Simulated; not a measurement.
# MgO (Fm-3m): V_Mg, q = +1

One charge state (+1) of a vacancy in MgO (Fm-3m), run in a cell of 54 host atoms with 1 Mg taken out.

Main program and level: unnamed code; plane-wave PAW DFT, r2SCAN; relaxation and single points of a defect supercell at fixed charge in a uniform background.

## Step 1: Set-up

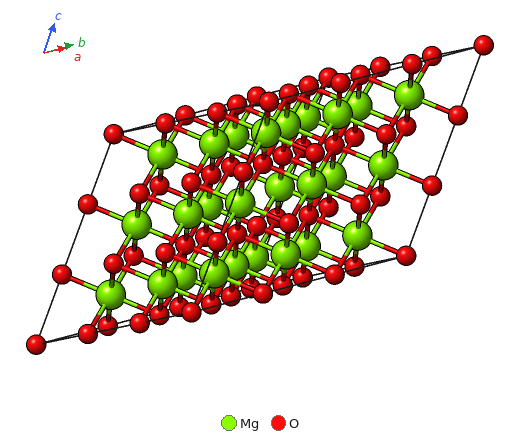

The starting structure, seen from a free direction (magnesium green, oxygen red). Bonds to atoms that aren't drawn are left out. Some periodic images of atoms are drawn too.

The cell holds 53 atoms: 26 Mg and 27 O. Its edges and angles: a = 8.792 Å, b = 8.792 Å, c = 8.792 Å, α = 60.0°, β = 60.0°, γ = 60.0°. It derives from MgO (space group Fm-3m). Nearest the centre at fractional (0.667, 0.667, 0.333): O28 at 2.07 Å, O32 at 2.07 Å, O44 at 2.07 Å, O34 at 2.07 Å, O50 at 2.07 Å, O46 at 2.07 Å, Mg15 at 2.93 Å, Mg39 at 2.93 Å. The cell carries charge +1.

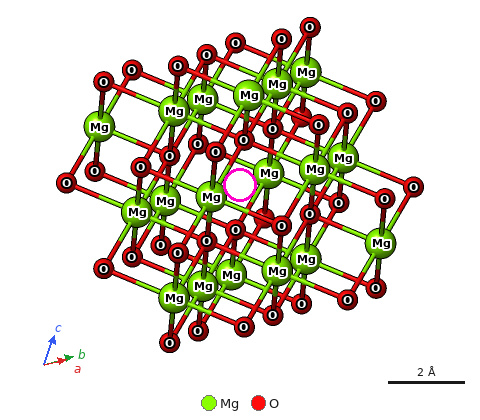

The atoms within 5 Å of the centre. A ring marks the centre wherever it is empty.

Coordinates:

```xyz
53
Lattice="0.0000 6.2166 6.2166 6.2166 0.0000 6.2166 6.2166 6.2166 0.0000" Properties=species:S:1:pos:R:3 pbc="T T T"
Mg    0.0000    0.0000    0.0000
O     2.0722    2.0722    2.0722
Mg    2.0722    2.0722    0.0000
O     4.1444    4.1444    2.0722
Mg    4.1444    4.1444    0.0000
O     6.2166    6.2166    2.0722
Mg    2.0722    0.0000    2.0722
O     4.1444    2.0722    4.1444
Mg    4.1444    2.0722    2.0722
O     6.2166    4.1444    4.1444
Mg    6.2166    4.1444    2.0722
O     8.2888    6.2166    4.1444
Mg    4.1444    0.0000    4.1444
O     6.2166    2.0722    6.2166
Mg    6.2166    2.0722    4.1444
O     8.2888    4.1444    6.2166
Mg    8.2888    4.1444    4.1444
O    10.3610    6.2166    6.2166
Mg    0.0000    2.0722    2.0722
O     2.0722    4.1444    4.1444
Mg    2.0722    4.1444    2.0722
O     4.1444    6.2166    4.1444
Mg    4.1444    6.2166    2.0722
O     6.2166    8.2888    4.1444
Mg    2.0722    2.0722    4.1444
O     4.1444    4.1444    6.2166
Mg    4.1444    4.1444    4.1444
O     6.2166    6.2166    6.2166
Mg    6.2166    6.2166    4.1444
O     8.2888    8.2888    6.2166
Mg    4.1444    2.0722    6.2166
O     6.2166    4.1444    8.2888
Mg    6.2166    4.1444    6.2166
O     8.2888    6.2166    8.2888
Mg    8.2888    6.2166    6.2166
O    10.3610    8.2888    8.2888
Mg    0.0000    4.1444    4.1444
O     2.0722    6.2166    6.2166
Mg    2.0722    6.2166    4.1444
O     4.1444    8.2888    6.2166
Mg    4.1444    8.2888    4.1444
O     6.2166   10.3610    6.2166
Mg    2.0722    4.1444    6.2166
O     4.1444    6.2166    8.2888
Mg    4.1444    6.2166    6.2166
O     6.2166    8.2888    8.2888
Mg    6.2166    8.2888    6.2166
O     8.2888   10.3610    8.2888
Mg    4.1444    4.1444    8.2888
O     6.2166    6.2166   10.3610
O     8.2888    8.2888   10.3610
Mg    8.2888    8.2888    8.2888
O    10.3610   10.3610   10.3610
```

Known beforehand: the electronic dielectric constant, 3.24, and the static one, 10.37, from a response run on this crystal (DFPT, PBEsol) at that run's own cell.

The relaxed host is scaled by −1.5 % along all axes; the dielectric constants are those of the unstrained host.

The cell's shortest repeat is 8.8 Å.

The run is spin-polarised, with the moment locked to 1 μB.

## Step 2: Relaxing the atoms, r2SCAN

Random displacements of about 0.05 Å break the site symmetry at the start, so that the relaxation can reach a distorted minimum if there is one. Forces are taken at one point at (¼, ¼, ¼). The cell holds 1 electron fewer than the neutral one, with a uniform background that keeps it neutral on the whole. The electron count is odd, so at least one spin is unpaired; this run locks the moment at 1 μB.

The input, qp1_M1.relax/input.yaml:

```yaml
crystal:
  lattice:
    - [0.0, 2.07219142, 2.07219142]
    - [2.07219142, 0.0, 2.07219142]
    - [2.07219142, 2.07219142, 0.0]
  atoms:
    - { symbol: Mg, position: [0.0, 0.0, 0.0] }
    - { symbol: O, position: [0.5, 0.5, 0.5] }
  supercell: [3, 3, 3]
  defects: [{ vacancy: 50 }]
total_charge: 1
basis:
  ecutwfc: 500
  xc_grid: 2
hamiltonian:
  xc: r2scan
  pseudopotentials: { kind: paw, paw: { folder: soft_1 } }
kpoints:
  mp_grid: { grid: [1, 1, 1], shift: [0.25, 0.25, 0.25] }
magnetization:
  spin_polarized: true
  initial_magnetization: 1
  spin_locking: { lock_magnetization: hard }
scf:
  occupations: { method: fixed }
  max_iter: 100
output:
  forces: true
  charged_corrections: { epsilon: 3.24, static_epsilon: 10.37 }
relax:
  f_tol: 0.02
  max_steps: 80
  random_displacement: { amplitude: 0.05, seed: 238 }
checkpoint:
  write: "../qp1_M1.relax.run"
  compress: false
  write_wavefunctions: true
  write_every: 100000
```

On the command line:

```console
$ dft run input.yaml --threads 4 --pin off --max-ram 7536MiB --backend cpu --events-out ev --progress --plain --runs-dir out
```

Numbers of over 12 decimals in the logs are rounded to 6 here.

The program printed:

```text
[... repeated set-up lines and file paths are left out, and long positions are rounded to six places ...]
Warning: This run holds its total moment fixed (magnetization.spin_locking.lock_magnetization: hard) and mixes its density by anderson or broyden (scf.mixing.algorithm, typed or taken by auto). [...]
Engine: dft, aarch64-unknown-linux-gnu
Pseudopotentials: kind: paw
Pseudopotential: Mg, paw, valence charge 10, recommended cutoff 500 eV (meta_gga), soft_1/Mg.paw
Pseudopotential: O, paw, valence charge 6, recommended cutoff 500 eV (meta_gga), soft_1/O.paw
Functional definition: r2SCAN
  parameter k0 = 0.174
  parameter k1 = 0.065
  parameter a1 = 4.9479
  exchange = r2scan_x(k0 = k0, k1 = k1, a1 = a1)
  correlation = r2scan_c
Crystal: 53 atoms, lattice volume = 480.489 Å³
Basis set: ecut = 500 eV, 12051 PW (Γ), exchange–correlation on 144×144×144 points (8 copies of the dense FFT grid, shifted against one another)
Bands: 264, of which v1, the nominal top of the filled ones, is band 211 counted from 1 (210 counted from 0)
Symmetry: 1 space group operations
k-points: 1
Non-local potential: Mg, projectors of the file, l = 0: 3, l = 1: 2, l = 2: 1
Non-local potential: O, projectors of the file, l = 0: 2, l = 1: 2, l = 2: 1
PAW form: soft (Blöchl's): semilocal exchange-correlation on the pseudo side does not see the compensation charge
PAW frozen core: Mg, regenerated for the run's functional (the file was generated under x = pbe(κ = 0.804, μ = 0.219515), c = pbe(β = 0.066725))
PAW frozen core: O, regenerated for the run's functional (the file was generated under x = pbe(κ = 0.804, μ = 0.219515), c = pbe(β = 0.066725))
PAW one-centre angular grid: Mg, 302 points (default); XC on 224 Gauss nodes
PAW one-centre angular grid: O, 302 points (default); XC on 160 Gauss nodes
Initial density: superposition of atomic densities (chi_scale 0.1, normalization cell, long waves kept (reshape's long-wave potential 0.29 eV rms))
Starting moments: Σ|m| = 1 μB on 53 of 53 sites
Initial wavefunctions: pseudopotential atomic-orbital guess
Functional: x = r2scan, c = r2scan; τ floored in thin density (d = 2e-4 eV/Å³)
SCF iter   1: F=—  HF=-65515.862800 eV  |F-HF|=—  |Δ(HF+E_count)|=         —  Δρ=5.19e-2 (↑4.50e-2 ↓5.19e-2)  dr2=3.28e1  dr2_τ=5.83e-1  dr2_m=2.48e-1  M=1.000 μB ∫|m|=1.058 μB  β_m=1.20  ethr=3.10e-3  ⟨swp⟩=4.0  Hψ=1526  notcnv=0  defer=102
preconditioner: auto → Resta (q_TF=auto, 2.669 Å⁻¹)  ε∞=3.0  [insulator: Δε(μ)=0.087 eV  Ē_g=17.441 eV  n_scr=168 (ndim 8)  ℏωp=24.7 eV  f_vac=0.001  ε∞_Penn≈3.0]
spin=Collinear: Resta preconditioning applied to the charge; magnetization (m = ρ↑ − ρ↓) channel mixes plain (no charge-response kernel on spin).
SCF iter   2: F=—  HF=-65520.431991 eV  |F-HF|=—  |Δ(HF+E_count)|=    4.57e0  Δρ=3.93e-2 (↑3.72e-2 ↓3.93e-2)  dr2=2.46e1  dr2_τ=3.19e-1  dr2_m=1.03e-1  M=1.000 μB ∫|m|=1.198 μB  β_m=1.20  ethr=3.10e-3  ⟨swp⟩=3.0  Hψ=989  notcnv=0  defer=103  κ⁻¹=1.0e0(r=1)
SCF iter   3: F=—  HF=-65520.655309 eV  |F-HF|=—  |Δ(HF+E_count)|=   2.23e-1  Δρ=3.14e-2 (↑3.09e-2 ↓3.14e-2)  dr2=1.59e1  dr2_τ=1.79e-1  dr2_m=1.08e-1  M=1.000 μB ∫|m|=1.324 μB  β_m=1.20  ethr=3.10e-3  ⟨swp⟩=2.0  Hψ=568  notcnv=0  defer=103  κ⁻¹=2.0e-1(r=2)
SCF iter   4: F=—  HF=-65521.666747 eV  |F-HF|=—  |Δ(HF+E_count)|=    1.01e0  Δρ=2.88e-2 (↑2.63e-2 ↓2.88e-2)  dr2=1.37e1  dr2_τ=1.97e-1  dr2_m=1.50e-1  M=1.000 μB ∫|m|=1.350 μB  β_m=1.20  ethr=3.10e-3  ⟨swp⟩=2.0  Hψ=436  notcnv=0  defer=103  κ⁻¹=7.6e-2(r=3)
SCF iter   5: F=—  HF=-65523.181905 eV  |F-HF|=—  |Δ(HF+E_count)|=    1.52e0  Δρ=1.59e-2 (↑1.54e-2 ↓1.59e-2)  dr2=4.99e0  dr2_τ=4.39e-2  dr2_m=4.72e-2  M=1.000 μB ∫|m|=1.762 μB  β_m=1.20  ethr=3.10e-3  ⟨swp⟩=2.0  Hψ=584  notcnv=0  defer=103  κ⁻¹=2.1e-2(r=4)
SCF iter   6: F=—  HF=-65523.036683 eV  |F-HF|=—  |Δ(HF+E_count)|=   1.45e-1  Δρ=1.32e-2 (↑1.20e-2 ↓1.32e-2)  dr2=2.47e0  dr2_τ=2.66e-2  dr2_m=9.44e-2  M=1.000 μB ∫|m|=2.202 μB  β_m=1.20  ethr=1.19e-3  ⟨swp⟩=2.0  Hψ=499  notcnv=0  defer=102  κ⁻¹=4.8e-3(r=5)
SCF iter   7: F=—  HF=-65523.732220 eV  |F-HF|=—  |Δ(HF+E_count)|=   6.96e-1  Δρ=1.30e-2 (↑1.30e-2 ↓1.30e-2)  dr2=2.26e0  dr2_τ=4.52e-2  dr2_m=2.83e-1  M=1.000 μB ∫|m|=2.975 μB  β_m=1.20  ethr=5.88e-4  ⟨swp⟩=3.0  Hψ=613  notcnv=0  defer=103  κ⁻¹=2.9e-3(r=6)
SCF iter   8: F=—  HF=-65524.011330 eV  |F-HF|=—  |Δ(HF+E_count)|=   2.79e-1  Δρ=1.20e-2 (↑1.20e-2 ↓1.02e-2)  dr2=2.31e0  dr2_τ=2.80e-2  dr2_m=1.12e-1  M=1.000 μB ∫|m|=2.962 μB  β_m=1.20  ethr=5.37e-4  ⟨swp⟩=2.0  Hψ=729  notcnv=0  defer=103  κ⁻¹=2.9e-3(r=7)
SCF iter   9: F=—  HF=-65524.072925 eV  |F-HF|=—  |Δ(HF+E_count)|=   6.16e-2  Δρ=9.54e-3 (↑9.54e-3 ↓7.33e-3)  dr2=1.47e0  dr2_τ=1.44e-2  dr2_m=4.33e-2  M=1.000 μB ∫|m|=2.894 μB  β_m=1.20  ethr=5.37e-4  ⟨swp⟩=2.0  Hψ=599  notcnv=0  defer=103  κ⁻¹=9.7e-4(r=8)
SCF iter  10: F=—  HF=-65524.123527 eV  |F-HF|=—  |Δ(HF+E_count)|=   5.06e-2  Δρ=1.29e-2 (↑7.34e-3 ↓1.29e-2)  dr2=1.73e0  dr2_τ=2.25e-2  dr2_m=1.87e-1  M=1.000 μB ∫|m|=2.876 μB  β_m=1.20  ethr=3.49e-4  ⟨swp⟩=2.0  Hψ=436  notcnv=0  defer=103  κ⁻¹=1.7e-3(r=8)
SCF iter  11: F=—  HF=-65524.088010 eV  |F-HF|=—  |Δ(HF+E_count)|=   3.55e-2  Δρ=7.62e-3 (↑7.62e-3 ↓6.95e-3)  dr2=9.42e-1  dr2_τ=9.87e-3  dr2_m=5.62e-2  M=1.000 μB ∫|m|=2.873 μB  β_m=1.20  ethr=3.49e-4  ⟨swp⟩=2.0  Hψ=435  notcnv=0  defer=97  κ⁻¹=3.4e-4(r=8)
SCF iter  12: F=—  HF=-65524.164893 eV  |F-HF|=—  |Δ(HF+E_count)|=   7.69e-2  Δρ=1.89e-2 (↑5.82e-3 ↓1.89e-2)  dr2=2.77e0  dr2_τ=4.34e-2  dr2_m=4.14e-1  M=1.000 μB ∫|m|=2.896 μB  β_m=1.20  ethr=2.24e-4  ⟨swp⟩=2.0  Hψ=436  notcnv=0  defer=103  κ⁻¹=3.5e-4(r=8)
SCF iter  13: F=—  HF=-65524.194736 eV  |F-HF|=—  |Δ(HF+E_count)|=   2.98e-2  Δρ=1.70e-2 (↑5.60e-3 ↓1.70e-2)  dr2=2.54e0  dr2_τ=3.47e-2  dr2_m=3.01e-1  M=1.000 μB ∫|m|=2.875 μB  β_m=1.20  ethr=2.24e-4  ⟨swp⟩=2.0  Hψ=568  notcnv=0  defer=101  κ⁻¹=1.2e-3(r=8)
SCF iter  14: F=—  HF=-65524.044785 eV  |F-HF|=—  |Δ(HF+E_count)|=   1.50e-1  Δρ=1.29e-2 (↑4.94e-3 ↓1.29e-2)  dr2=1.54e0  dr2_τ=1.90e-2  dr2_m=1.60e-1  M=1.000 μB ∫|m|=2.726 μB  β_m=1.20  ethr=2.24e-4  ⟨swp⟩=2.5  Hψ=602  notcnv=0  defer=103  κ⁻¹=1.3e-3(r=8)
SCF iter  15: F=—  HF=-65524.009973 eV  |F-HF|=—  |Δ(HF+E_count)|=   3.48e-2  Δρ=1.23e-2 (↑4.84e-3 ↓1.23e-2)  dr2=1.37e0  dr2_τ=1.72e-2  dr2_m=1.49e-1  M=1.000 μB ∫|m|=2.719 μB  β_m=1.20  ethr=2.24e-4  ⟨swp⟩=2.0  Hψ=499  notcnv=0  defer=102  κ⁻¹=1.4e-3(r=8)
SCF iter  16: F=—  HF=-65524.077566 eV  |F-HF|=—  |Δ(HF+E_count)|=   6.76e-2  Δρ=1.84e-2 (↑2.52e-3 ↓1.84e-2)  dr2=2.00e0  dr2_τ=4.10e-2  dr2_m=3.81e-1  M=1.000 μB ∫|m|=2.814 μB  β_m=1.20  ethr=2.24e-4  ⟨swp⟩=2.0  Hψ=648  notcnv=0  defer=103  κ⁻¹=8.8e-4(r=8)
[...]
SCF iter   9: F=—  HF=-65525.527424 eV  |F-HF|=—  |Δ(HF+E_count)|=   5.77e-4  Δρ=2.63e-5 (↑2.35e-5 ↓2.63e-5)  dr2=6.62e-6  dr2_τ=1.48e-7  dr2_m=6.46e-7  M=1.000 μB ∫|m|=2.836 μB  β_m=1.20  ethr=3.53e-9  ⟨swp⟩=2.0  Hψ=641  notcnv=0  defer=96  κ⁻¹=1.9e-5(r=8)
SCF iter  10: F=—  HF=-65525.527425 eV  |F-HF|=—  |Δ(HF+E_count)|=   1.48e-6  Δρ=1.84e-5 (↑1.75e-5 ↓1.84e-5)  dr2=3.70e-6  dr2_τ=7.27e-8  dr2_m=3.89e-7  M=1.000 μB ∫|m|=2.836 μB  β_m=1.20  ethr=1.57e-9  ⟨swp⟩=2.0  Hψ=538  notcnv=0  defer=96  κ⁻¹=1.1e-5(r=8)
SCF iter  11: F=—  HF=-65525.527426 eV  |F-HF|=—  |Δ(HF+E_count)|=   6.93e-7  Δρ=1.54e-5 (↑1.25e-5 ↓1.54e-5)  dr2=2.52e-6  dr2_τ=4.53e-8  dr2_m=2.84e-7  M=1.000 μB ∫|m|=2.836 μB  β_m=1.20  ethr=8.79e-10  ⟨swp⟩=2.5  Hψ=644  notcnv=0  defer=96  κ⁻¹=8.1e-6(r=8)
SCF iter  12: F=—  HF=-65525.527426 eV  |F-HF|=—  |Δ(HF+E_count)|=   1.30e-7  Δρ=8.50e-6 (↑8.50e-6 ↓7.56e-6)  dr2=7.71e-7  dr2_τ=1.45e-8  dr2_m=7.29e-8  M=1.000 μB ∫|m|=2.836 μB  β_m=1.20  ethr=5.98e-10  ⟨swp⟩=2.0  Hψ=434  notcnv=0  defer=96  κ⁻¹=2.3e-4(r=8)
SCF iter  13: F=—  HF=-65525.527426 eV  |F-HF|=—  |Δ(HF+E_count)|=   1.75e-7  Δρ=4.34e-6 (↑2.91e-6 ↓4.34e-6)  dr2=1.93e-7  dr2_τ=3.49e-9  dr2_m=1.87e-8  M=1.000 μB ∫|m|=2.836 μB  β_m=1.20  ethr=1.83e-10  ⟨swp⟩=2.0  Hψ=592  notcnv=0  defer=96  κ⁻¹=2.5e-5(r=8)
SCF iter  14: F=—  HF=-65525.527426 eV  |F-HF|=—  |Δ(HF+E_count)|=   1.76e-8  Δρ=2.12e-6 (↑1.49e-6 ↓2.12e-6)  dr2=3.87e-8  dr2_τ=8.25e-10  dr2_m=2.85e-9  M=1.000 μB ∫|m|=2.836 μB  β_m=1.20  ethr=2.38e-11  ⟨swp⟩=3.0  Hψ=1170  notcnv=0  κ⁻¹=6.7e-5(r=8)
SCF iter  15: F=-65525.527426 eV  HF=-65525.527426 eV  |F-HF|=9.60e-9  |Δ(HF+E_count)|=   7.63e-9  Δρ=1.08e-6 (↑1.08e-6 ↓1.02e-6)  dr2=1.21e-8  dr2_τ=2.77e-10  dr2_m=4.96e-10  M=1.000 μB ∫|m|=2.836 μB  ethr=9.19e-12  ⟨swp⟩=3.0  Hψ=1109  notcnv=0
SCF 10 converged in 15 iterations: F = -65525.527426 eV  dr2 = 1.21e-8
relax step  10: F+E_penalty+E_count = -65525.52742630 eV  Δ(F+E_penalty+E_count) = -4.945e-4 eV  max|allowed force component| = 1.720e-2 eV/Å  Δτ_max = 0.0069 Å  (15 SCF iters, accepted)
NSCF: frozen V_eff on 1 k-points
the band table was solved once a step of the walk had ended and its energy, with any forces and stress, was formed, with the checks that follow a solve (2263 applications of the Hamiltonian). They found nothing against the state; [...]
iter 1 solved again at ethr=2.90e-12 eV; its pass at ethr=3.10e-3 eV (dr2=1.22e-8 eV) is discarded
SCF iter   1: F=—  HF=-65525.527426 eV  |F-HF|=—  |Δ(HF+E_count)|=         —  Δρ=1.08e-6 (↑1.08e-6 ↓1.02e-6)  dr2=1.21e-8  dr2_τ=2.78e-10  dr2_m=4.95e-10  M=1.000 μB ∫|m|=2.836 μB  β_m=1.20  ethr=2.90e-12  ⟨swp⟩=1.5  Hψ=1660  notcnv=0
SCF iter   2: F=-65525.527426 eV  HF=-65525.527426 eV  |F-HF|=4.86e-9  |Δ(HF+E_count)|=   5.59e-9  Δρ=8.35e-7 (↑8.35e-7 ↓7.89e-7)  dr2=7.88e-9  dr2_τ=1.47e-10  dr2_m=3.15e-10  M=1.000 μB ∫|m|=2.836 μB  ethr=2.88e-12  ⟨swp⟩=2.0  Hψ=951  notcnv=0
SCF 11 converged in 2 iterations: F = -65525.527426 eV  dr2 = 7.88e-9
NSCF: frozen V_eff on 1 k-points
the band table was solved once a step of the walk had ended and its energy, with any forces and stress, was formed, with the checks that follow a solve (1578 applications of the Hamiltonian). They found nothing against the state; [...]
SCF converged after 2 iterations
Stability not checked: this state was not tested for a lower state beside it, because the mixer in use, unlike msr1, does not test its closes by its own steps (another_mixer; see scf.mixing.algorithm and scf.lower_state_search)
Magnetization: 1.0000 μB (211.0000 up, 210.0000 down)
Absolute magnetization: 2.8449 μB (∫|ρ↑−ρ↓|, with the PAW one-centre terms)
Spin contamination: 0.9391 ħ² per cell (⟨S²⟩ above its minimum at these occupations)
Per-site moments (μB) at R_I (Å): [(-0.00115591, 0.839381), (0.124212, 0.855290), (-0.000492797, 0.851796), [... 50 left out ...]
Free energy (F): -65525.527426 eV
Harris-Foulkes:  -65525.527426 eV  (|F-HF|=4.86e-9)
Internal energy: -65525.527426 eV  (E = F + TS)
E sigma→0 (E₀):  -65525.527426 eV
Fermi energy:    7.887965 (↑ 7.887965, ↓ 7.781403) eV
--- Per-component energies (eV) ---
  E_band       = -8051.351346
  E_kinetic    = 6537.011412
  E_local      = -44732.739742  (includes V_loc(G=0)·N_el)
  E_nonlocal   = 6468.212908
  E_hartree    = 14969.726868
  E_xc         = -2632.431075
  E_vxc        = -3791.802939  (∫ρ·V_xc dr)
  E_paw        = -12358.888073  (= ΣΔE_a)
  E_vpaw       = -2713.571095  (= ΣTr[D̂ρ^β])
  E_aug_tail   = 0.006707  (compensation charges beyond the density's cutoff)
  E_vtau       = 242.077377  (kinetic-family band-sum trace: ∫τ·v_τ [+ j·A + Jᵃ·Aᵃ] dr)
  E_ewald      = -33774.882610
  E_core_change = -1.543820  (= ΣΔE_core)
  E_smearing   = -0.000000  (= −TS)
  E_closure    = -0.000000  (closes the sum)
  E_deformation_potential = 18.683437  (in the stress; not in F)
  Σ components = -65525.527426   (vs F -65525.527426, Δ=0.00e0)
--- Forces (eV/Å), atoms counted from 1 ---
  atom   1  Mg    -0.00263905    -0.00688573    -0.01644311
  atom   2  O     -0.00459993     0.00053482     0.00003638
  [... 25 atoms left out ...]
  atom  28  O      0.00274767     0.00226449    -0.00932341
  [... 3 atoms left out ...]
  atom  32  O      0.00084522     0.00377798     0.00232144
  [... 1 atom left out ...]
  atom  34  O     -0.01258211    -0.00199237    -0.00149959
  atom  35  Mg    -0.00021015     0.00024455    -0.01372162
  [... 8 atoms left out ...]
  atom  44  O     -0.00940762     0.00146238    -0.00403685
  atom  45  Mg     0.00764151     0.00182601     0.00809584
  atom  46  O     -0.00539923    -0.00523188     0.00101667
  atom  47  Mg    -0.00066145    -0.00376708    -0.00316333
  [... 2 atoms left out ...]
  atom  50  O      0.00537952     0.00362931     0.00732642
  [... 1 atom left out ...]
  atom  52  Mg     0.01391134     0.01634550    -0.00353681
  [... 1 atom left out ...]
  max |Σ_I F_I| component: 1.91e-2 eV/Å
--- Charged-cell corrections in eV (Makov–Payne, q = +1.000 e, ε = 10.370) ---
  F (periodic)     = -65525.527426  (uncorrected; the corrections below are reported, never added to it)
  E_corr1          = +0.256028  (monopole, q²α_M/2εL)
  F Makov-Payne    = -65525.271398  (F + E_corr1; no measured alignment; for a localised charge, not one spread in a band: unchecked)
  no potential alignment in this run, which stands beside a crystal: run the host's input off dft write-host-input, and read the two finished runs by dft place-levels (neither reads a slab, a wire or a sheet, whose cell leaves a vacuum)
--- Band table (eV) ---
  k-point 0 ↑: bands = ["-66.9314", "-66.9195", "-66.9142", "-66.9005", [... 256 left out ...] "21.8051", "21.8310", "21.8355", "22.0162"]
  k-point 0 ↓: bands = ["-66.9316", "-66.9196", "-66.9143", "-66.9005", [... 256 left out ...] "21.8494", "21.8762", "21.9052", "22.0374"]
--- Relaxed structure (10 steps of the walk, 9 accepted, 0 SCFs on fresh bases) ---
  F+E_penalty+E_count = -65525.52742630 eV   max|allowed force component| = 1.720e-2 eV/Å
  atoms:
    - { symbol: Mg, position: [0.002519, 0.003148, -0.001300] }
    - { symbol: O, position: [0.166287, 0.167217, 0.166088] }
    [... 25 atoms left out ...]
    - { symbol: O, position: [0.493733, 0.494619, 0.506182] }
    [... 3 atoms left out ...]
    - { symbol: O, position: [0.492064, 0.841087, 0.160325] }
    [... 1 atom left out ...]
    - { symbol: O, position: [0.491275, 0.842093, 0.509004] }
    - { symbol: Mg, position: [0.338903, 0.669292, 0.661122] }
    [... 8 atoms left out ...]
    - { symbol: O, position: [0.840129, 0.493165, 0.160383] }
    - { symbol: Mg, position: [0.667213, 0.335647, 0.333358] }
    - { symbol: O, position: [0.840924, 0.492377, 0.508842] }
    - { symbol: Mg, position: [0.668019, 0.339759, 0.661241] }
    [... 2 atoms left out ...]
    - { symbol: O, position: [0.838732, 0.839617, 0.160568] }
    [... 1 atom left out ...]
    - { symbol: Mg, position: [0.666340, 0.667519, 0.659598] }
    [... 1 atom left out ...]
```

It took 6.1 min on 4 threads of Arm Neoverse V2, shared host; peak memory 2.3 GiB.

(Continued in part 2 of 2.)

[Logs are printed without paths, hosts, clocks, repeated set-up lines and the standing remarks that a program may print on its own settings, such as how far it seeks lower states.]

[Hosts, paths, dates, database ids (printed as entryN), source tags and the programs' standing remarks are cut or masked in the printed files.]

[A defect's name tells the site on which it was built; relaxed atoms can leave that site.]

[For some hosts the program warned that the k-mesh of the response run may be too coarse for force constants and the static dielectric constant; such warnings are not shown here.]
